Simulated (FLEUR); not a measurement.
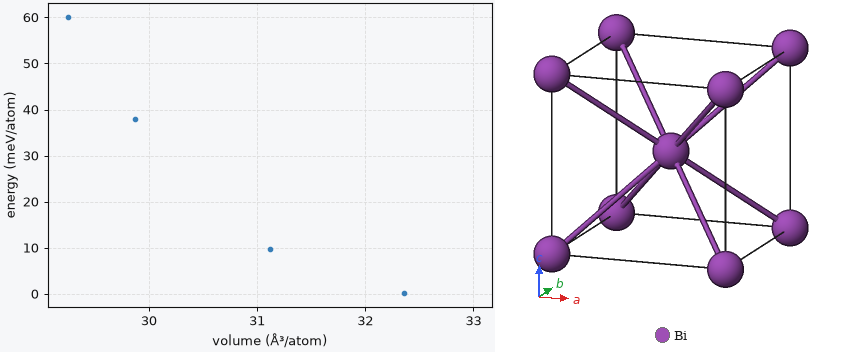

Plotted: energy against volume for Bi, space group Im-3m (No. 229). The conventional cell is drawn beside the plot.

Cell as given: a = 3.432 Å, b = 3.432 Å, c = 3.432 Å, α = 109.47°, β = 109.47°, γ = 109.47°; 1 atom.

Computed with FLEUR MaX-R8.1 (later development tree): all-electron LAPW DFT, no spin polarisation; energies at scaled volumes of the given cell, shape and fractions fixed, counted from the fit's minimum, third-order Birch-Murnaghan fit. Level: RPBE.

- k mesh: 9×9×9
- occupations: Fermi–Dirac
- smearing width: 0.05 eV
- potentials: all electron
- program settings: basis FLAPW, kmax 4.1 1/bohr

The point at volume 32.98 Å³/atom is left out of the plot. What does the calculation give there?

```csv
volume (Å³/atom),energy (meV/atom)
32.98,0.97
```

Caveats: spin-orbit coupling left out, heavy elements.
